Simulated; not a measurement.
## Geometry relaxation, with input and output: Ti$_{3}$ClO$_{6}$ (part 3 of 3)

The same run, continued: Ti$_{3}$ClO$_{6}$ (slab, 20 atoms in the cell); DFT PBE-D3(BJ), scalar-relativistic, plane waves, PAW, PAW set soft_1, no spin polarisation; cutoff 420 eV, 2×2×1 k-mesh, Gaussian smearing of 0.02 eV. The structure derives from an entry of the Crystallography Open Database. The input holds or restrains some coordinates. It belongs to a series of runs on one base structure; here: end point B relaxed.

Geometry of the input (Å; fractional positions):
```
5.4617  0.0000  0.0000
1.6042  5.2208  0.0000
0.0000  0.0000  18.8044
Ti 0.0000  0.0000  0.0532
Ti 0.3865  0.3865  0.1113
O  0.1785  0.1785  0.1292
O  0.0595  0.7135  0.1113
O  0.5944  0.5944  0.0934
O  0.7135  0.0595  0.1113
Ti 0.7730  0.7730  0.1695
Ti 0.1594  0.1594  0.2276
O  0.9515  0.9515  0.2455
O  0.8324  0.4864  0.2276
O  0.3674  0.3674  0.2097
O  0.4864  0.8324  0.2276
Ti 0.5459  0.5459  0.2858
Ti 0.9324  0.9324  0.3439
O  0.7244  0.7244  0.3619
O  0.6054  0.2594  0.3439
O  0.1404  0.1404  0.3260
O  0.2594  0.6054  0.3439
Cl 0.9324  0.4324  0.3868
Cl 0.7541  -0.0279  0.4778
```

Output, continued:
```
  k-point 2: bands = ["-57.7641", "-56.4351", "-55.9876", "-55.8011", "-55.6920", "-55.5825", "-34.1412", "-34.0952", "-33.9152", "-32.9251", "-32.7418", "-32.6569", "-32.4495", "-32.3520", "-32.3172", "-32.1914", "-32.1189", "-32.0594", "-31.9912", "-31.9879", "-31.9218", "-31.9021", "-31.8838", "-31.8714", "-19.2094", "-17.5580", "-17.1939", "-16.9159", "-16.4278", "-16.2204", "-16.0918", "-15.9202", "-15.6786", "-15.4998", "-15.3620", "-15.1863", "-12.4167", "-12.2642", "-5.1402", "-4.7172", "-4.5400", "-4.3391", "-4.2772", "-4.1303", "-4.0782", "-3.5657", "-3.4173", "-3.4118", "-3.3148", "-3.2778", "-3.1941", "-3.1262", "-3.0423", "-2.9316", "-2.6061", "-2.3420", "-2.2629", "-2.1404", "-2.0488", "-1.9936", "-1.8793", "-1.7256", "-1.5293", "-1.4809", "-1.3834", "-1.3735", "-1.2169", "-0.9753", "-0.8759", "-0.7068", "-0.6357", "-0.5287", "-0.3101", "-0.2314", "-0.1139", "-0.0310", "0.0918", "0.3700", "0.6428", "1.1369", "1.4258", "1.5279", "1.8978", "2.3626", "2.5287", "2.9093", "3.1707", "3.2833", "3.3878", "3.5192", "3.5437", "3.6689", "3.8679", "4.0463", "4.1983", "4.3459", "4.4288", "4.5703", "4.6380"]
  k-point 3: bands = ["-57.7641", "-56.4351", "-55.9876", "-55.8011", "-55.6920", "-55.5825", "-34.1406", "-34.0961", "-33.9153", "-32.9252", "-32.7418", "-32.6566", "-32.4460", "-32.3579", "-32.3231", "-32.1949", "-32.1162", "-32.0599", "-31.9961", "-31.9895", "-31.9352", "-31.9085", "-31.8876", "-31.8315", "-19.2044", "-17.6580", "-17.0872", "-16.8266", "-16.4963", "-16.2693", "-15.9937", "-15.9155", "-15.6793", "-15.5396", "-15.4878", "-15.1037", "-12.4053", "-12.2700", "-5.1739", "-5.1088", "-4.5206", "-4.3100", "-4.1187", "-3.9971", "-3.8869", "-3.6752", "-3.5761", "-3.5484", "-3.2815", "-3.2519", "-3.0693", "-2.8491", "-2.7817", "-2.5303", "-2.4139", "-2.3736", "-2.3147", "-2.2844", "-2.0552", "-1.9450", "-1.9287", "-1.6527", "-1.5911", "-1.5391", "-1.4630", "-1.2651", "-1.2300", "-1.0917", "-0.8679", "-0.8561", "-0.7754", "-0.7497", "-0.5531", "-0.5434", "-0.3129", "-0.2953", "-0.0071", "0.4504", "0.8827", "1.0963", "1.2064", "1.6256", "2.0317", "2.4813", "2.5879", "3.2101", "3.2336", "3.4388", "3.5113", "3.5943", "3.8526", "3.9676", "4.0124", "4.0490", "4.1370", "4.2559", "4.4313", "4.5235", "4.6448"]
--- Relaxed structure (22 steps of the walk, 19 accepted, 0 SCFs on fresh bases) ---
  F+E_penalty+E_count = -23984.98022483 eV   max|allowed force component| = 1.389e-2 eV/Å
  atoms:
    - { symbol: Ti, position: [0.0, 0.0, 0.05317892000000001] }
    - { symbol: Ti, position: [0.38648219000000006, 0.38648216, 0.11133153000000003] }
    - { symbol: O, position: [0.17851870000000003, 0.17851869, 0.12924253000000002] }
    - { symbol: O, position: [0.05948217000000003, 0.71348213, 0.11133153000000003] }
    - { symbol: O, position: [0.5944456800000001, 0.59444563, 0.09342052000000002] }
    - { symbol: O, position: [0.71348222, 0.05948218, 0.11133153000000003] }
    - { symbol: Ti, position: [0.7486467726068111, 0.7483281528317748, 0.18075621465906894] }
    - { symbol: Ti, position: [0.14287800119584518, 0.14266606349626476, 0.23889249844023414] }
    - { symbol: O, position: [0.9359542472291877, 0.9351605892251484, 0.23615354751680362] }
    - { symbol: O, position: [0.8567475334146524, 0.4593086312018158, 0.23218342619766627] }
    - { symbol: O, position: [0.3897729939080166, 0.38988904735035673, 0.20679885104779025] }
    - { symbol: O, position: [0.459726745352352, 0.8568779109322415, 0.232147866759427] }
    - { symbol: Ti, position: [0.5131083955693173, 0.5125581959897154, 0.29873981702437824] }
    - { symbol: Ti, position: [0.9485381775507566, 0.9476967339216122, 0.3606202861637802] }
    - { symbol: O, position: [0.6943197089224881, 0.6940732085128595, 0.3698029603285699] }
    - { symbol: O, position: [0.641503268325908, 0.20714005639045965, 0.33959339108913383] }
    - { symbol: O, position: [0.1478057717744637, 0.14738766107321524, 0.3338346205272648] }
    - { symbol: O, position: [0.2073446233292342, 0.6409271791134123, 0.3397283856082471] }
    - { symbol: Cl, position: [0.624278081809077, 0.623392544786593, 0.45159851516019683] }
    - { symbol: Cl, position: [0.9967413527257276, -0.003570079475500904, 0.4790369069762679] }
```

Trajectory as extended XYZ (Å, eV, eV/Å), 5 of the 22 frames kept, from step=1 to step=22:
```
20
Lattice="5.4617 0.0000 0.0000 1.6042 5.2208 0.0000 0.0000 0.0000 18.8044" Properties=species:S:1:pos:R:3:forces:R:3 step=1 energy=-23977.86912
Ti    0.0000    0.0000    1.0000    0.0223   0.0460   4.4841
Ti    2.7308    2.0177    2.0935    2.7347   2.0234   1.8180
O     1.2614    0.9320    2.4303   -2.9879  -2.1407  -4.9631
O     1.4694    3.7249    2.0935    3.1135  -1.9534  -2.9004
O     4.2003    3.1035    1.7567   -0.7337  -0.5320   0.1156
O     3.9922    0.3105    2.0935   -0.8570   3.4971  -2.7845
Ti    5.4617    4.0355    3.1871   -2.1286  -1.4703   2.2198
Ti    1.1266    0.8324    4.2806   -0.3696  -0.4385   2.4938
O     6.7230    4.9675    4.6174   -2.5046  -1.7174  -2.9351
O     5.3269    2.5396    4.2806    3.3114  -2.9232  -1.0499
O     2.5961    1.9182    3.9438    2.4561   1.8051  -0.2157
O     3.9922    4.3460    4.2806   -1.6934   3.8829  -1.0678
Ti    3.8575    2.8502    5.3741   -2.9495  -1.8758   3.1113
Ti    6.5883    4.8679    6.4676    0.8270   1.1251   1.2977
O     5.1188    3.7822    6.8044   -1.7473  -1.9503  -0.0603
O     3.7227    1.3543    6.4676    1.5573  -2.4333  -1.3594
O     0.9919    0.7329    6.1308    2.0186  -0.5776   1.2813
O     2.3880    3.1607    6.4676   -1.3542   3.8335  -0.5444
Cl    5.7862    2.2575    7.2744    0.2836   1.5384   1.0539
Cl    4.0738   -0.1457    8.9844    1.0013   0.2596   0.0072
20
Lattice="5.4617 0.0000 0.0000 1.6042 5.2208 0.0000 0.0000 0.0000 18.8044" Properties=species:S:1:pos:R:3:forces:R:3 step=6 energy=-23984.43568
Ti    0.0000    0.0000    1.0000   -1.1054  -0.7745   7.9803
Ti    2.7308    2.0177    2.0935    2.5130   1.8607   3.0002
O     1.2614    0.9320    2.4303   -2.7430  -2.0860  -4.5340
O     1.4694    3.7249    2.0935    1.9329  -0.5604  -3.3996
O     4.2003    3.1035    1.7567   -0.5811  -0.4283  -0.1905
O     3.9922    0.3105    2.0935    0.0380   2.0164  -3.3967
Ti    5.3219    3.9155    3.3921    0.0374  -0.0251  -0.2017
Ti    1.0326    0.7625    4.4898   -0.2012  -0.1050  -0.2799
O     6.5981    4.8899    4.4476    0.1451   0.0203  -0.0057
O     5.4259    2.3912    4.3292    0.0329  -0.0389  -0.0435
O     2.7315    2.0503    3.8865    0.0266   0.0238   0.0913
O     3.8876    4.4771    4.3339   -0.0326  -0.0193   0.1530
Ti    3.6266    2.7501    5.5584   -0.0310  -0.0082   0.0108
Ti    6.5855    4.9891    6.7272   -0.2146  -0.0815  -0.2116
O     5.0564    3.5602    6.8424    0.2989  -0.1555   0.0173
O     3.7794    1.1001    6.2738    0.0410  -0.0343   0.1204
O     1.0354    0.7063    6.2527    0.2068   0.3358   0.2649
O     2.2594    3.4659    6.3886   -0.0425  -0.3764   0.0489
Cl    5.6469    2.5127    8.0216   -0.7127   0.4089   0.5614
Cl    4.7422   -0.0570    9.0470    0.3909   0.0308   0.0122
20
Lattice="5.4617 0.0000 0.0000 1.6042 5.2208 0.0000 0.0000 0.0000 18.8044" Properties=species:S:1:pos:R:3:forces:R:3 step=11 energy=-23984.88762
Ti    0.0000    0.0000    1.0000   -1.1038  -0.8064   7.9620
Ti    2.7308    2.0177    2.0935    2.3615   1.7580   3.1939
O     1.2614    0.9320    2.4303   -2.6747  -2.0899  -4.4078
O     1.4694    3.7249    2.0935    1.9134  -0.5671  -3.3608
O     4.2003    3.1035    1.7567   -0.4568  -0.2972  -0.1173
O     3.9922    0.3105    2.0935    0.0180   1.9874  -3.3151
Ti    5.2903    3.8978    3.3755   -0.0013  -0.0002  -0.0048
Ti    1.0245    0.7520    4.4933   -0.0160  -0.0281  -0.0092
O     6.6301    4.8660    4.4612    0.0073   0.0061   0.0024
O     5.4300    2.3858    4.3121   -0.0124   0.0108   0.0177
O     2.7457    2.0482    3.8866    0.0077   0.0132   0.0236
O     3.8994    4.4687    4.3846    0.0124   0.0182  -0.0125
Ti    3.6014    2.7262    5.6028    0.0357  -0.0667  -0.0110
Ti    6.6400    4.9570    6.6979    0.0339  -0.0630   0.0331
O     4.9641    3.6194    6.8907   -0.0228  -0.0314   0.0732
O     3.7998    1.0875    6.3042   -0.0049   0.0461   0.0011
O     1.0134    0.7822    6.2806   -0.0096   0.0125  -0.0002
O     2.1819    3.3563    6.4375   -0.0394   0.0247   0.0124
Cl    5.0876    2.7593    8.3191   -0.0802   0.0734  -0.0447
Cl    5.1633   -0.0225    9.0239    0.0319  -0.0004  -0.0360
20
Lattice="5.4617 0.0000 0.0000 1.6042 5.2208 0.0000 0.0000 0.0000 18.8044" Properties=species:S:1:pos:R:3:forces:R:3 step=17 energy=-23984.97336
Ti    0.0000    0.0000    1.0000   -1.1648  -0.8432   8.0680
Ti    2.7308    2.0177    2.0935    2.4267   1.7866   3.3402
O     1.2614    0.9320    2.4303   -2.7678  -2.0510  -4.4359
O     1.4694    3.7249    2.0935    1.8884  -0.5058  -3.4038
O     4.2003    3.1035    1.7567   -0.4608  -0.3511  -0.1752
O     3.9922    0.3105    2.0935    0.0837   1.9338  -3.3742
Ti    5.2883    3.8979    3.3934   -0.0381   0.0053   0.0396
Ti    1.0028    0.7361    4.4918    0.0668   0.0120   0.0264
O     6.6141    4.8649    4.4447   -0.0348  -0.0038  -0.0090
O     5.4122    2.3877    4.3614   -0.0203   0.0405   0.0077
O     2.7533    2.0383    3.8882    0.0118   0.0043  -0.0088
O     3.8890    4.4735    4.3618    0.0184  -0.0403  -0.0082
Ti    3.6281    2.6732    5.6197   -0.0590  -0.0436   0.0743
Ti    6.6958    4.9281    6.7728    0.0584   0.0723   0.1031
O     4.9187    3.6345    6.9495   -0.1507  -0.1056   0.0835
O     3.8401    1.0751    6.3780   -0.0423   0.1462  -0.0219
O     1.0412    0.7551    6.2741    0.0194   0.0179  -0.0076
O     2.1565    3.3314    6.4031    0.1626  -0.0750  -0.1209
Cl    4.4190    3.2927    8.4993   -0.0134  -0.0433  -0.1366
Cl    5.4376   -0.0426    9.0065    0.0164   0.0441  -0.0440
20
Lattice="5.4617 0.0000 0.0000 1.6042 5.2208 0.0000 0.0000 0.0000 18.8044" Properties=species:S:1:pos:R:3:forces:R:3 step=22 energy=-23984.98022
Ti    0.0000    0.0000    1.0000   -1.1624  -0.8564   8.0672
Ti    2.7308    2.0177    2.0935    2.4585   1.8157   3.2951
O     1.2614    0.9320    2.4303   -2.7712  -2.0471  -4.4201
O     1.4694    3.7249    2.0935    1.8818  -0.5025  -3.3923
O     4.2003    3.1035    1.7567   -0.4831  -0.3589  -0.1587
O     3.9922    0.3105    2.0935    0.0741   1.9438  -3.3881
Ti    5.2893    3.9068    3.3990   -0.0049  -0.0014   0.0036
Ti    1.0092    0.7448    4.4922    0.0028  -0.0008   0.0092
O     6.6120    4.8822    4.4407   -0.0036   0.0019   0.0010
O     5.4161    2.3979    4.3661    0.0018   0.0027  -0.0014
O     2.7543    2.0355    3.8887    0.0021   0.0006  -0.0084
O     3.8855    4.4735    4.3654    0.0007  -0.0008   0.0004
Ti    3.6247    2.6759    5.6176   -0.0023   0.0076  -0.0099
Ti    6.7009    4.9477    6.7813   -0.0007   0.0032  -0.0021
O     4.9056    3.6236    6.9539   -0.0033  -0.0010   0.0089
O     3.8360    1.0814    6.3859   -0.0010  -0.0007   0.0051
O     1.0437    0.7695    6.2776   -0.0049  -0.0046  -0.0038
O     2.1606    3.3461    6.3884    0.0139  -0.0027  -0.0030
Cl    4.4096    3.2546    8.4921    0.0001   0.0007  -0.0003
Cl    5.4381   -0.0186    9.0080    0.0015   0.0008  -0.0024
```

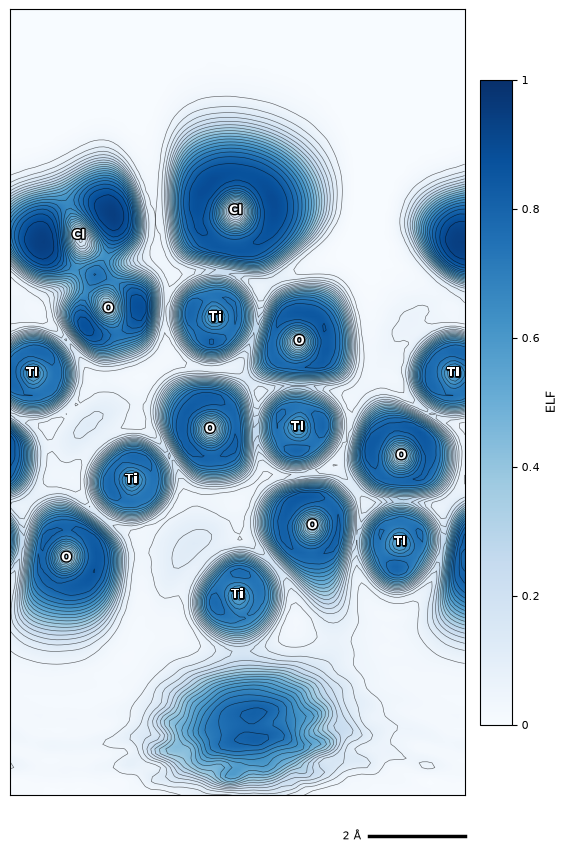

*Electron localisation function on the (11̄0) plane of the calculation cell, a cut from vacuum to vacuum.*

Atoms in the plane: Ti, O and Cl. Ti–O (1.80 Å): the ELF is about 0.30 at the midpoint. Ti–Cl (2.27 Å): the ELF is about 0.45 at the midpoint. Ti–Ti (2.86 Å): the ELF is about 0.30 at the midpoint. Ti–O (1.82 Å): the ELF is about 0.25 at the midpoint. The strong features right at Ti lie inside the PAW spheres (semicore, d or f shells) and say nothing about bonding. The fields are those of the smooth PAW valence density.

Run time: the PBE-D3(BJ) relaxation behind this (20 atoms in its input) took 87 s on 2 threads of AMD EPYC 9R45 (Zen 5), with a peak memory of 1.1 GiB. Launch command: `dft run input.yaml --threads 2 --pin off --max-ram 5120MiB --backend cpu --events-out ev --progress --plain --runs-dir out`. The host was shared, so the time is rough. The program was a development build.
